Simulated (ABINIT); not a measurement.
## AlP (P6_3mc): a self-consistent loop beyond G0W0, cycle by cycle

Aim: iterate the self-energy on AlP (P6_3mc) and follow the gap from cycle to cycle.

Program: ABINIT 10.8.3. Level of theory: LDA and many-body steps on it, plane waves. Results are calculated unless marked as measured.

## 1. Starting point

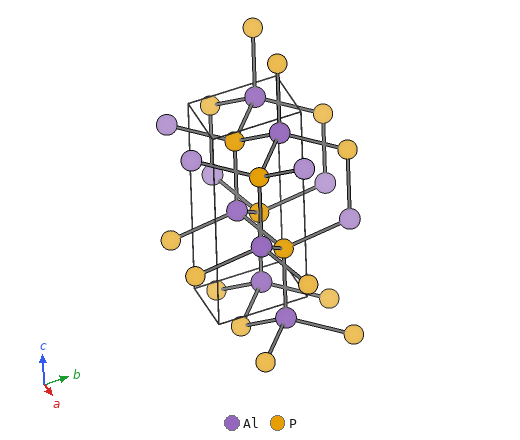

Start, viewed slightly off an axis; aluminium purple, phosphorus orange. 2×1×1 cells are drawn. Some periodic images of atoms are drawn too.

Structure file:

```cif
data_structure
_symmetry_space_group_name_H-M 'P6_3mc'
_symmetry_Int_Tables_number 186
_cell_length_a 3.8635
_cell_length_b 3.8635
_cell_length_c 6.3414
_cell_angle_alpha 90.000
_cell_angle_beta 90.000
_cell_angle_gamma 120.000
_cell_volume 81.97
loop_
_atom_site_label
_atom_site_type_symbol
_atom_site_symmetry_multiplicity
_atom_site_Wyckoff_symbol
_atom_site_fract_x
_atom_site_fract_y
_atom_site_fract_z
_atom_site_occupancy
Al1 Al 2 b 0.33333 0.66667 0.00007 1
P1 P 2 b 0.33333 0.66667 0.37493 1
```

The cell and positions are those that the Materials Project relaxed with its own functionals (PBE, PBE+U or r2SCAN), kept fixed. This is not the form that AlP usually takes at ambient conditions.

## 2. Empty states on the mesh, 3×3×2 mesh, 91 bands

This step: ABINIT 10.8.3; DFT, LDA, plane waves, norm-conserving pseudopotentials.

The sums over transitions need many empty states on a uniform mesh; this step solves for them.

Input file run.abi:

```
acell 3*1.0 Angstrom
rprim 
  3.863482788917 0.000000000021 0.000000000000
  -1.931741394477 3.345874242275 0.000000000000
  0.000000000000 0.000000000000 6.341443150000
ntypat 2
znucl 13 15
natom 4
typat 1 1 2 2
xred 
  0.333333333333 0.666666666667 0.000069000000
  0.666666666667 0.333333333333 0.500069000000
  0.333333333333 0.666666666667 0.374931000000
  0.666666666667 0.333333333333 0.874931000000
pp_dirpath "pseudos"
pseudos "Al.upf, P.upf"
ecut 18
ngkpt 3 3 2
nshiftk 1
shiftk 0 0 0
kptopt 1
chksymbreak 0
irdden 1
istwfk *1
nband 91
prtvol 0
optdriver 6
gwr_task "HDIAGO"
paral_kgb 0
occopt 1
indata_prefix "in"
outdata_prefix "out"
tmpdata_prefix "tmp"
```

Run with:

```
OMP_NUM_THREADS=1 mpirun -n 4 abinit run.abi > log
```

Output:

```text
.Version 10.8.3 of ABINIT. v10.8.2 released Aug 2026.

 Symmetries : space group P6_3 m c (#186); Bravais hP (primitive hexag.)
[... echo of the input left out ...]
== DATASET  1 ==================================================================
-   mpi_nproc: 4, omp_nthreads: 1 (-1 if OMP is not activated)

--- !DatasetInfo
iteration_state: {dtset: 1, }
dimensions: {natom: 4, nkpt: 6, mband: 91, nsppol: 1, nspinor: 1, nspden: 1, mpw: 2040, }
cutoff_energies: {ecut:  18.0, pawecutdg:  -1.0, }
[...]
Indirect band gap semiconductor
 Fundamental gap:     2.102 (eV)
   VBM:     4.125 (eV) at k: [ 0.0000E+00,  0.0000E+00,  0.0000E+00]
   CBM:     6.227 (eV) at k: [ 3.3333E-01,  3.3333E-01,  0.0000E+00]
 Direct gap:         2.257 (eV) at k: [ 0.0000E+00,  0.0000E+00,  0.0000E+00]

== END DATASET(S) ==============================================================
================================================================================

 -outvars: echo values of variables after computation  --------
           etotal      0.0000000000E+00
            nband          91
             nkpt           6
          spgroup         186
 [... the other variables as echoed above ...]

 Calculation completed.
```

It took 12 s on 4 MPI ranks of Arm Neoverse V2, shared host; peak memory 1.1 GiB.

Numbers from this step:

| Quantity | Value |
| --- | --- |
| gap | 2.102 eV |
| k of the valence top | 0, 0, 0 |
| k of the conduction bottom | 0.3333, 0.3333, 0 |
| least direct gap | 2.257 eV |
| k points computed | 6 |
| lowest point of the top converged band, above the valence top | 45.04 eV |

On this mesh the gap is 2.102 eV.

The density comes from a self-consistent run that is not shown.

## 3. Screening, 3×3×2 mesh, 83 bands, screening to 106.1 eV

The RPA dielectric matrix is built and inverted for each q.

This step: RPA screening on LDA, plane waves, norm-conserving pseudopotentials.

run.abi, as its differences from that of step 2:

```diff
@@ -22,10 +22,11 @@
 chksymbreak 0
-irdden 1
 istwfk *1
-nband 91
-prtvol 0
-optdriver 6
-gwr_task "HDIAGO"
-paral_kgb 0
 occopt 1
+irdwfk 1
+optdriver 3
+nband 83
+ecuteps 3.9
+inclvkb 2
+awtr 1
+symchi 1
 indata_prefix "in"
```

Output:

```text
.Version 10.8.3 of ABINIT. v10.8.2 released Aug 2026.

 Symmetries : space group P6_3 m c (#186); Bravais hP (primitive hexag.)
[... echo of the input left out ...]
== DATASET  1 ==================================================================
-   mpi_nproc: 4, omp_nthreads: 1 (-1 if OMP is not activated)

--- !DatasetInfo
iteration_state: {dtset: 1, }
dimensions: {natom: 4, nkpt: 6, mband: 83, nsppol: 1, nspinor: 1, nspden: 1, mpw: 2040, }
cutoff_energies: {ecut:  18.0, pawecutdg:  -1.0, }
electrons: {nelect:   1.60000000E+01, charge:   0.00000000E+00, occopt:   1.00000000E+00, tsmear:   1.00000000E-02, }

 SCREENING: Calculation of the susceptibility and dielectric matrices

 Based on a program developped by R.W. Godby, V. Olevano, G. Onida, and L. Reining.
 Incorporated in ABINIT by V. Olevano, G.-M. Rignanese, and M. Torrent.
.Using double precision arithmetic ; gwpc =  8

[... cell and pseudopotentials left out ...]
--------------------------------------------------------------------------------

 ==== K-mesh for the wavefunctions ====
 Number of points in the irreducible wedge :     6
[... list of points left out ...]
 Together with 12 symmetry operations and time-reversal symmetry
 yields    18 points in the full Brillouin Zone.

 ==== Q-mesh for the screening function ====
 Number of points in the irreducible wedge :     6
[... list of points left out ...]
 Together with 12 symmetry operations and time-reversal symmetry
 yields    18 points in the full Brillouin Zone.

 setmesh: FFT mesh size selected  =    18x   18x   36
          total number of points  =        11664

 vcoul_init : cutoff-mode = AUXILIARY_FUNCTION
 q-points for optical limit:   1
     1)      0.000010    0.000020    0.000030

- screening: taking advantage of time-reversal symmetry
- Maximum band index for partially occupied states nbvw = 8
- Remaining bands to be divided among processors   nbcw = 75
- Number of bands treated by each node ~18

 Number of electrons calculated from density =   16.0000; Expected =   16.0000
 average of density, n =  0.028923
 r_s =    2.0209
 omega_plasma =   16.4051 [eV]

 calculating chi0 at frequencies [eV] :
  1    0.000000E+00    0.000000E+00
  2    0.000000E+00    1.640510E+01

--------------------------------------------------------------------------------
  q-point number  1        q = ( 0.000000, 0.000000, 0.000000) [r.l.u.]
--------------------------------------------------------------------------------
[... chi0 elements left out ...]
 For q-point:  0.000010 0.000020 0.000030
  dielectric constant =  11.8689
  dielectric constant without local fields =  13.5843

  Average fulfillment of the sum rule on Im[epsilon] for q-point    1 :     76.39  [%]
[... wings left out ...]
  q-point number  2        q = ( 0.333333, 0.000000, 0.000000) [r.l.u.]
--------------------------------------------------------------------------------
[... chi0 elements left out ...]
  Average fulfillment of the sum rule on Im[epsilon] for q-point    2 :     80.52  [%]

 [... 4 further q-points ...]
```

Wall time 4.5 s (4 MPI ranks); peak memory 0.39 GiB; 18 s of CPU time.

This step gave:

- ε∞ with local fields, on this mesh, along the program's q direction: 11.87
- the same without local fields: 13.58
- plasma frequency: 16.41 eV
- plane waves in the screening matrix: 197

Local fields lower ε∞ by 13 %. On a Γ-centred mesh this coarse the value itself is usually too large, while a short band sum pulls it down.

## 4. G0W0

The self-energy is evaluated for the states that the input lists, and the levels follow from it, in one-shot runs by the linearised quasiparticle equation.

This step: G0W0 on LDA, plane waves, norm-conserving pseudopotentials.

run.abi, as its differences from that of step 3:

```diff
@@ -25,8 +25,17 @@
 irdwfk 1
-optdriver 3
+optdriver 4
 nband 83
+gwcalctyp 0
+ecutsigx 18
+symsigma 1
+nkptgw 2
+kptgw 
+  0.0000000000 0.0000000000 0.0000000000
+  0.3333333333 0.3333333333 0.0000000000
+bdgw 
+  7 10
+  6 11
 ecuteps 3.9
-inclvkb 2
-awtr 1
-symchi 1
+irdscr 1
+ppmodel 1
 indata_prefix "in"
```

Output:

```text
.Version 10.8.3 of ABINIT. v10.8.2 released Aug 2026.

 Symmetries : space group P6_3 m c (#186); Bravais hP (primitive hexag.)
[... echo of the input left out ...]
== DATASET  1 ==================================================================
-   mpi_nproc: 4, omp_nthreads: 1 (-1 if OMP is not activated)

--- !DatasetInfo
iteration_state: {dtset: 1, }
dimensions: {natom: 4, nkpt: 6, mband: 83, nsppol: 1, nspinor: 1, nspden: 1, mpw: 2040, }
cutoff_energies: {ecut:  18.0, pawecutdg:  -1.0, }
electrons: {nelect:   1.60000000E+01, charge:   0.00000000E+00, occopt:   1.00000000E+00, tsmear:   1.00000000E-02, }

 SIGMA: Calculation of the GW corrections

 Based on a program developped by R.W. Godby, V. Olevano, G. Onida, and L. Reining.
 Incorporated in ABINIT by V. Olevano, G.-M. Rignanese, and M. Torrent.
.Using double precision arithmetic ; gwpc =  8

[... cell and pseudopotentials left out ...]
--------------------------------------------------------------------------------

 ==== K-mesh for the wavefunctions ====
 Number of points in the irreducible wedge :     6
[... list of points left out ...]
 Together with 12 symmetry operations and time-reversal symmetry
 yields    18 points in the full Brillouin Zone.

 ==== Q-mesh for screening function ====
 Number of points in the irreducible wedge :     6
[... list of points left out ...]
 Together with 12 symmetry operations and time-reversal symmetry
 yields    18 points in the full Brillouin Zone.

 vcoul_init : cutoff-mode = AUXILIARY_FUNCTION
 q-points for optical limit:   1
     1)      0.000010    0.000020    0.000030
 setmesh: FFT mesh size selected  =    27x   27x   48
          total number of points  =        34992

 Number of electrons calculated from density =   16.0000; Expected =   16.0000
 average of density, n =  0.028923
 r_s =    2.0209
 omega_plasma =   16.4051 [eV]

 === KS Band Gaps ===
  >>>> For spin  1
   Minimum direct gap =   2.2566 [eV], located at k-point      :   0.0000  0.0000  0.0000
   Fundamental gap    =   2.1020 [eV], Top of valence bands at :   0.0000  0.0000  0.0000
                                       Bottom of conduction at :   0.3333  0.3333  0.0000
 SIGMA fundamental parameters:
 PLASMON POLE MODEL  1
 number of plane-waves for SigmaX                 1985
 number of plane-waves for SigmaC and W            197
 number of plane-waves for wavefunctions          1985
 number of bands                                    83
 number of independent spin polarizations            1
 number of spinorial components                      1
 number of k-points in IBZ                           6
 number of q-points in IBZ                           6
 number of symmetry operations                      12
 number of k-points in BZ                           18
 number of q-points in BZ                           18
 number of frequencies for dSigma/dE                 9
 frequency step for dSigma/dE [eV]                0.25
 number of omega for Sigma on real axis              0
 max omega for Sigma on real axis  [eV]           0.00
 zcut for avoiding poles [eV]                     0.10

 EPSILON^-1 parameters (SCR file):
 dimension of the eps^-1 matrix on file            197
 dimension of the eps^-1 matrix used               197
 number of plane-waves for wavefunctions          1985
 number of bands                                    83
 number of q-points in IBZ                           6
 number of frequencies                               2
 number of real frequencies                          1
 number of imag frequencies                          1

 matrix elements of self-energy operator (all in [eV])

 Perturbative Calculation

--- !SelfEnergy_ee
iteration_state: {dtset: 1, }
kpoint     : [   0.000,    0.000,    0.000, ]
spin       : 1
KS_gap     :    2.257
QP_gap     :    3.169
Delta_QP_KS:    0.912
data: !SigmaeeData |
     Band     E0 <VxcDFT>   SigX SigC(E0)      Z dSigC/dE  Sig(E)    E-E0       E
        7   4.125 -11.863 -14.118   1.788   0.768  -0.301 -12.222  -0.359   3.766
        8   4.125 -11.863 -14.118   1.788   0.768  -0.301 -12.222  -0.359   3.766
        9   6.382  -9.607  -5.102  -3.801   0.786  -0.273  -9.054   0.553   6.935
       10   7.173 -10.176  -5.506  -3.977   0.782  -0.279  -9.634   0.542   7.715

--- !SelfEnergy_ee
iteration_state: {dtset: 1, }
kpoint     : [   0.333,    0.333,    0.000, ]
spin       : 1
KS_gap     :    4.560
QP_gap     :    5.424
Delta_QP_KS:    0.864
data: !SigmaeeData |
     Band     E0 <VxcDFT>   SigX SigC(E0)      Z dSigC/dE  Sig(E)    E-E0       E
        6   1.501 -10.566 -13.352   2.259   0.758  -0.319 -10.965  -0.400   1.101
        7   1.501 -10.566 -13.352   2.259   0.758  -0.319 -10.965  -0.400   1.101
        8   1.667 -10.640 -13.428   2.214   0.759  -0.318 -11.075  -0.436   1.232
        9   6.227  -8.291  -4.201  -3.553   0.798  -0.254  -7.862   0.429   6.656
       10  10.133 -10.702  -5.455  -4.445   0.765  -0.307 -10.088   0.613  10.747
       11  10.133 -10.702  -5.455  -4.445   0.765  -0.307 -10.088   0.613  10.747

== END DATASET(S) ==============================================================
================================================================================

 -outvars: echo values of variables after computation  --------
           etotal      0.0000000000E+00
            nband          83
             nkpt           6
          spgroup         186
 [... the other variables as echoed above ...]

 Calculation completed.
```

Run time: 4.2 s. Hardware: 4 MPI ranks; peak memory 0.41 GiB; 17 s of CPU time.

Numbers from this step:

- G0W0 gap on the points computed: 2.890 eV
- starting gap on the mesh: 2.102 eV
- k of the valence top: 0, 0, 0
- k of the conduction bottom: 0.3333, 0.3333, 0
- Z at the valence top: 0.768
- Z at the conduction bottom: 0.798
- least direct G0W0 gap on the computed points: 3.169 eV

The gap on the mesh goes from 2.10 eV to 2.89 eV, a correction of +0.79 eV.

## 5. evGW0, cycle 1

This step: evGW0 on LDA, plane waves, norm-conserving pseudopotentials.

run.abi, as its differences from that of step 4:

```diff
@@ -27,12 +27,20 @@
 nband 83
-gwcalctyp 0
+gwcalctyp 10
 ecutsigx 18
 symsigma 1
-nkptgw 2
+nkptgw 6
 kptgw 
   0.0000000000 0.0000000000 0.0000000000
+  0.3333333333 0.0000000000 0.0000000000
   0.3333333333 0.3333333333 0.0000000000
+  0.0000000000 0.0000000000 0.5000000000
+  0.3333333333 0.0000000000 0.5000000000
+  0.3333333333 0.3333333333 0.5000000000
 bdgw 
-  7 10
-  6 11
+  1 22
+  1 22
+  1 22
+  1 22
+  1 22
+  1 22
 ecuteps 3.9
```

Output:

```text
.Version 10.8.3 of ABINIT. v10.8.2 released Aug 2026.

 Symmetries : space group P6_3 m c (#186); Bravais hP (primitive hexag.)
[... echo of the input left out ...]
== DATASET  1 ==================================================================
-   mpi_nproc: 4, omp_nthreads: 1 (-1 if OMP is not activated)

--- !DatasetInfo
iteration_state: {dtset: 1, }
dimensions: {natom: 4, nkpt: 6, mband: 83, nsppol: 1, nspinor: 1, nspden: 1, mpw: 2040, }
cutoff_energies: {ecut:  18.0, pawecutdg:  -1.0, }
electrons: {nelect:   1.60000000E+01, charge:   0.00000000E+00, occopt:   1.00000000E+00, tsmear:   1.00000000E-02, }

 SIGMA: Calculation of the GW corrections

 Based on a program developped by R.W. Godby, V. Olevano, G. Onida, and L. Reining.
 Incorporated in ABINIT by V. Olevano, G.-M. Rignanese, and M. Torrent.
.Using double precision arithmetic ; gwpc =  8

[... cell and pseudopotentials left out ...]
--------------------------------------------------------------------------------

 ==== K-mesh for the wavefunctions ====
 Number of points in the irreducible wedge :     6
[... list of points left out ...]
 Together with 12 symmetry operations and time-reversal symmetry
 yields    18 points in the full Brillouin Zone.

 ==== Q-mesh for screening function ====
 Number of points in the irreducible wedge :     6
[... list of points left out ...]
 Together with 12 symmetry operations and time-reversal symmetry
 yields    18 points in the full Brillouin Zone.

 vcoul_init : cutoff-mode = AUXILIARY_FUNCTION
 q-points for optical limit:   1
     1)      0.000010    0.000020    0.000030
 setmesh: FFT mesh size selected  =    27x   27x   48
          total number of points  =        34992

 Number of electrons calculated from density =   16.0000; Expected =   16.0000
[...]
data: !SigmaeeData |
     Band     E_DFT   <VxcDFT>   E(N-1)  <Hhartree>   SigX  SigC[E(N-1)]    Z     dSigC/dE  Sig[E(N)]  DeltaE  E(N)_pert E(N)_diago
[...]
--- !SelfEnergy_ee
iteration_state: {dtset: 1, }
kpoint     : [   0.333,    0.333,    0.500, ]
spin       : 1
KS_gap     :    4.227
QP_gap     :    5.133
Delta_QP_KS:    0.907
data: !SigmaeeData |
     Band     E_DFT   <VxcDFT>   E(N-1)  <Hhartree>   SigX  SigC[E(N-1)]    Z     dSigC/dE  Sig[E(N)]  DeltaE  E(N)_pert E(N)_diago
[...]
21    17.394   -10.665    17.394    28.059    -3.808    -6.164     0.681    -0.468   -10.193     0.472    17.866    18.087
       22    17.394   -10.665    17.394    28.059    -3.808    -6.164     0.681    -0.468   -10.193     0.472    17.866    18.087

 New Fermi energy :        1.915068E-01 Ha ,    5.211164E+00 eV
 New Exchange energy :    -4.382492E+00 Ha ,   -1.192537E+02 eV

 === QP Band Gaps ===
  >>>> For spin  1
   Minimum direct gap =   3.4277 [eV], located at k-point      :   0.0000  0.0000  0.0000
   Fundamental gap    =   3.1066 [eV], Top of valence bands at :   0.0000  0.0000  0.0000
                                       Bottom of conduction at :   0.3333  0.3333  0.0000

 writing QP data on file : out_QPS

 Convergence of QP corrections
 >>>>> For spin  1 <<<<<
.  kptgw no:  1; Maximum DeltaE = (   0.730  -0.002) for band index: 16
.  kptgw no:  2; Maximum DeltaE = (   0.694  -0.009) for band index: 21
.  kptgw no:  3; Maximum DeltaE = (   0.666   0.001) for band index: 17
.  kptgw no:  4; Maximum DeltaE = (   0.721   0.002) for band index: 17
.  kptgw no:  5; Maximum DeltaE = (   0.694  -0.000) for band index: 20
.  kptgw no:  6; Maximum DeltaE = (   0.648   0.001) for band index: 16

== END DATASET(S) ==============================================================
================================================================================

 -outvars: echo values of variables after computation  --------
           etotal      0.0000000000E+00
            nband          83
             nkpt           6
          spgroup         186
 [... the other variables as echoed above ...]

 Calculation completed.
```

Wall time 40 s (4 MPI ranks); peak memory 0.67 GiB.

This step gave:

| Item | Value |
| --- | --- |
| quasiparticle gap on the mesh | 3.106 eV |
| gap of the density functional on the mesh | 2.102 eV |
| k of the valence top | 0, 0, 0 |
| k of the conduction bottom | 0.3333, 0.3333, 0 |
| Z at the valence top | 0.768 |
| Z at the conduction bottom | 0.798 |
| least direct quasiparticle gap on the computed points | 3.428 eV |

Against G0W0 in ABINIT (3×3×2 mesh, 83 bands, screening to 106.1 eV, Godby-Needs plasmon pole), the gap moves by +0.216 eV. This first cycle still uses the starting levels; it takes the full correction, at all points of the mesh, and its linearised value is 2.890 eV.

## 6. evGW0, cycle 2

The corrected levels of the last cycle go back in.

run.abi, as its differences from that of step 5:

```diff
@@ -48,2 +48,3 @@
 ppmodel 1
+irdqps 1
 indata_prefix "in"
```

Output:

```text
.Version 10.8.3 of ABINIT. v10.8.2 released Aug 2026.

 Symmetries : space group P6_3 m c (#186); Bravais hP (primitive hexag.)
[... echo of the input left out ...]
== DATASET  1 ==================================================================
-   mpi_nproc: 4, omp_nthreads: 1 (-1 if OMP is not activated)

--- !DatasetInfo
iteration_state: {dtset: 1, }
dimensions: {natom: 4, nkpt: 6, mband: 83, nsppol: 1, nspinor: 1, nspden: 1, mpw: 2040, }
cutoff_energies: {ecut:  18.0, pawecutdg:  -1.0, }
[...]
.  kptgw no:  4; Maximum DeltaE = (  -0.141   0.000) for band index:  1
.  kptgw no:  5; Maximum DeltaE = (  -0.136  -0.013) for band index:  1
.  kptgw no:  6; Maximum DeltaE = (  -0.184   0.001) for band index:  1

== END DATASET(S) ==============================================================
================================================================================

 -outvars: echo values of variables after computation  --------
           etotal      0.0000000000E+00
            nband          83
             nkpt           6
          spgroup         186
 [... the other variables as echoed above ...]

 Calculation completed.
```

It took 40 s on 4 MPI ranks; peak memory 0.67 GiB.

This step gave:

```
quasiparticle gap on the mesh                         : 3 eV
gap of the density functional on the mesh             : 2.102 eV
k of the valence top                                  : 0, 0, 0
k of the conduction bottom                            : 0.3333, 0.3333, 0
least direct quasiparticle gap on the computed points : 3.289 eV
```

Against the cycle before, the gap moves by −0.106 eV.

(Continued in part 2 of 3.)

[Paths, hosts, dates, memory and timing lines, banners, echoed tables and standing remarks are left out of the program output.]

[Logs are printed without paths, hosts, clocks, repeated set-up lines and the standing remarks that a program may print on its own settings, such as how far it seeks lower states.]

[Runs of the session that timed out or met a known fault of the program may be left out.]

[Hosts, paths, dates, database ids (printed as entryN), source tags and the programs' standing remarks are cut or masked in the printed files.]

[G0W0 gaps are taken among the corrected bands and points alone; a level outside them can change the order at an edge.]

[Where the unnamed code stands beside ABINIT at settings called matched, ABINIT's density can come from a denser mesh and the files from another edition; pairs whose starting gaps differed by over 0.03 eV were left out, so agreement reads better than it is.]
